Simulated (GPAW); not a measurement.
Consider LiTiO2 (R3m).

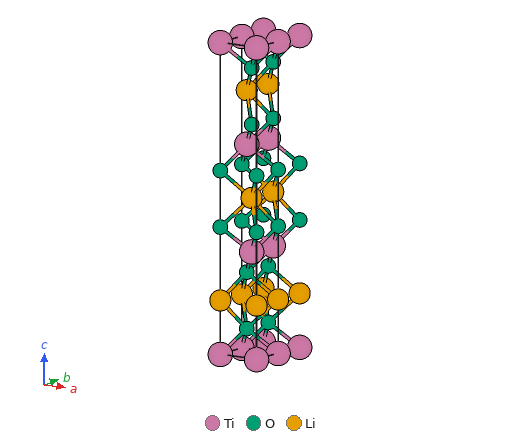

The structure (titanium pink, oxygen teal, lithium orange). Bonds to atoms that aren't drawn are left out. 1×2×1 conventional cells are drawn. Some periodic images of atoms are drawn too.

```
Ti O Li
1.0
     1.45871    0.84219    5.22609
    -1.45871    0.84219    5.22609
     0.00000   -1.68438    5.22609
Ti O Li
1 2 1
Direct
  0.00126 0.00126 0.00126
  0.41145 0.41145 0.41145
  0.59265 0.59265 0.59265
  0.82798 0.82798 0.82798
```

Absorber: atom 4, with 3 O at 2.13 Å and 3 O at 2.28 Å (distorted trigonal prismatic, site symmetry 3m). Method: GPAW, LDA, excited-electron core hole (neutral cell), 28-atom cell with 6.9 Å between holes, 4×4×4 k points, dipole transitions, Gaussian full width 0.9 eV up to 4 eV, rising linearly to 3.5 eV at 25 eV.

Question: Predict the near-edge structure at the Li K edge.

Main maxima up to 24 eV above the zero (height): 2.5 eV (3.14), 4.2 eV (2.90), 8.1 eV (2.53) and 23.7 eV (0.59). A K edge sees empty p states on the absorber. The total-energy difference is 58.28 eV. One term is added: -3.34 eV, since the hole is spin-paired here and a spin-polarised one costs that much less in the free atom (computed apart). The photon energy is then 54.94 eV. The tabulated edge of the element is 54.7 eV. The functional leaves an error in such absolute values: in the free atom LDA prices this hole 1.0 eV below PBE (computed apart), and PBE is itself good to a few eV.

The Li K spectrum (energy from the lowest empty level; intensity scaled to a mean of 1 over the first 20 eV; polarised curves are means over the symmetry-equivalent atoms):

```
E (eV)  isotropic  ε ⊥ c  ε ∥ c
  -2.0       0.00   0.00   0.00
  -0.5       0.02   0.02   0.02
   1.0       0.27   0.33   0.14
   2.5       3.14   3.96   1.49
   4.0       2.74   3.26   1.68
   5.5       1.56   0.22   4.24
   7.0       1.33   1.20   1.59
   8.5       2.37   2.90   1.33
  10.0       1.01   1.28   0.48
  11.5       0.46   0.48   0.42
  13.0       0.30   0.27   0.36
  14.5       0.18   0.16   0.23
  16.0       0.19   0.20   0.18
  17.5       0.29   0.30   0.28
  19.0       0.36   0.34   0.42
  20.5       0.44   0.38   0.55
  22.0       0.53   0.48   0.63
  23.5       0.59   0.57   0.65
  25.0       0.56   0.56   0.56
  26.5       0.49   0.53   0.42
  28.0       0.50   0.56   0.39
  29.5       0.52   0.55   0.48
  31.0       0.48   0.46   0.53
```

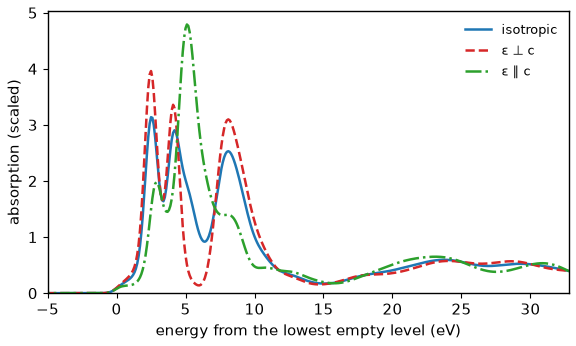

The Li K edge.

The primitive cell holds an odd number of electrons, so a spin-paired run has to come out metallic; that is right for a metal, but some such compounds are magnetic or distorted insulators. The mesh is coarse (0.26 Å⁻¹ between points), so small maxima may be mesh ripples. The structure is a computed Materials Project entry and may be a hypothetical form.

Measured cost of the runs behind these results (GPAW, LDA, LiTiO2, cutoff 500 eV), all on 4 MPI ranks of Arm Neoverse N1, shared host:

| run | atoms | k-mesh | spectrum's k-mesh | empty bands | core hole | wall time |
| --- | --- | --- | --- | --- | --- | --- |
| SCF | 4 | 10×10×10 | – | – | – | 2.6 min |
| core-level spectrum | 28 | 3×3×3 | 4×4×4 | 198 | XCH | 23 min |

[Banner, clock and machine lines of the logs are left out without a mark of their own.]

[Logs are printed without paths, hosts, clocks, repeated set-up lines and the standing remarks that a program may print on its own settings, such as how far it seeks lower states.]

[Hosts, paths, dates, database ids (printed as entryN), source tags and the programs' standing remarks are cut or masked in the printed files.]

[Lists of maxima count a maximum above −3 eV only where it reaches 4 % of the highest in the window and stands out from its surroundings by 2 % of it (1.5 % where it reaches 55 %); shoulders and weaker maxima are passed over, and of the rest the first, up to two pre-edge ones and the few strongest are named.]
